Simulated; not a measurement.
# A hop: V_H in MgH₂

An H vacancy in MgH₂ (P4₂/mnm), in a supercell of 72 atoms with charge +1. A path for an H atom between two relaxed sites was found by the nudged elastic band method with three images, the highest of which climbs to the saddle (PBEsol). Points are images; the line only guides the eye.

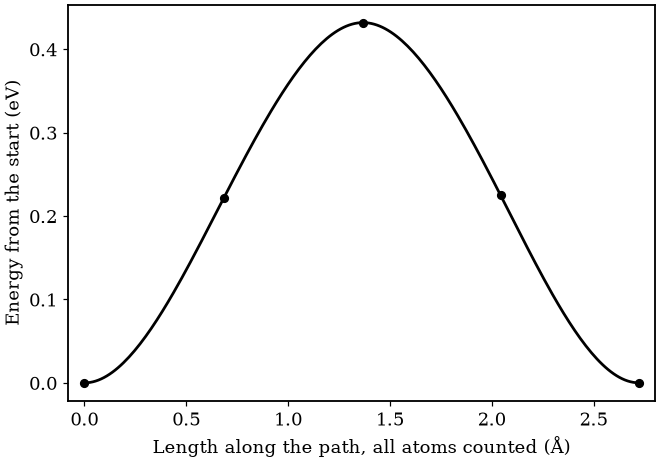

The barrier is 0.43 eV, the same both ways to within 0.01 eV. At the highest image the moving H atom is 1.73 Å from its nearest neighbour, a Mg atom, against 1.89 Å at the start. With an assumed attempt frequency of 10¹³ per second, that means about 3.6 × 10⁷ hops per second at 400 K. No image-charge correction is applied; it largely cancels along a path at fixed charge.

Values given without a source come from calculations.

The run (nudged elastic band, PBEsol, Mg24H47, 71 atoms, charge +1, k-mesh 1×1×1, cutoff 420 eV) took 4.3 s on 1 × NVIDIA GB200 (shared by up to 2 runs) with 32 threads of Arm Neoverse V2, shared host.
